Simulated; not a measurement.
# SrO: Seebeck coefficient against doping

SrO (space group Fm3̄m, No. 225), with a = 5.133 Å. The bands were computed in Quantum ESPRESSO with PBE on 18 × 18 × 18 k-points. Transport follows from them with one relaxation time τ for all states and with bands that stay as they are when carriers are added.

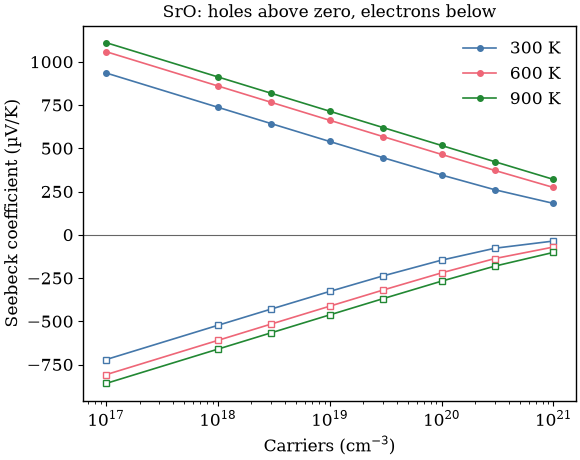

At 300 K and 10²⁰ carriers per cm³, S is 346 µV/K for holes and −147 µV/K for electrons. The larger value goes with the band edge that holds more states: the density-of-states masses at 300 K are 4.5 m_e for holes and 1.2 m_e for electrons, all valleys counted. Between 10¹⁸ and 10¹⁹ cm⁻³ |S| of holes falls by 198 µV/K, close to (k_B/e) ln 10 = 198 µV/K, the step per tenfold doping when carriers are few enough for Boltzmann statistics. Heating from 300 to 900 K raises |S| at every doping shown.

Wall times in the study that this comes from, which may hold more runs than are used here (SrO, 2 atoms), on shared hosts:

| program | run | level | k-mesh | cutoff | dense mesh | hardware | runs | wall time |
| --- | --- | --- | --- | --- | --- | --- | --- | --- |
| Quantum ESPRESSO's pw.x | SCF | PBE | 6×6×6 to 8×8×8 | 45 Ry to 84 Ry | – | 4 MPI ranks of Intel Xeon 6975P-C (Granite Rapids) | 10 | 2.5 to 5.3 s each |
| Quantum ESPRESSO's pw.x | states at fixed density | PBE | 18×18×18 to 22×22×22 | 45 Ry to 84 Ry | 18×18×18 to 22×22×22 | 4 MPI ranks of Intel Xeon 6975P-C (Granite Rapids) | 3 | 5.2 to 22 s each |
| Quantum ESPRESSO's pw.x | bands at fixed density | PBE | – | 45 Ry to 84 Ry | – | 4 MPI ranks of Intel Xeon 6975P-C (Granite Rapids) | 9 | 1.3 to 16 s each |
| Quantum ESPRESSO's ph.x | phonons by linear response | PBE | 8×8×8 | 84 Ry | – | 4 MPI ranks of Intel Xeon 6975P-C (Granite Rapids) | 1 | 59 s |
| Quantum ESPRESSO's dynmat.x | zone-centre modes, IR and Raman | PBE | 8×8×8 | 84 Ry | – | 1 thread of Intel Xeon 6975P-C (Granite Rapids) | 2 | 0.61 s each |
| Quantum ESPRESSO's pw.x | SCF | PBE, spin-orbit | 8×8×8 | 84 Ry | – | 4 MPI ranks of Intel Xeon 6975P-C (Granite Rapids) | 1 | 13 s |
| Quantum ESPRESSO's pw.x | states at fixed density | PBE, spin-orbit | 16×16×16 | 84 Ry | 16×16×16 | 4 MPI ranks of Intel Xeon 6975P-C (Granite Rapids) | 1 | 46 s |
| Quantum ESPRESSO's pw.x | bands at fixed density | PBE, spin-orbit | – | 84 Ry | – | 4 MPI ranks of Intel Xeon 6975P-C (Granite Rapids) | 1 | 69 s |

Each time is that of one step. Some steps read the files of earlier runs, which need not all be listed here.

[This study's Quantum ESPRESSO runs used version 7.5.]
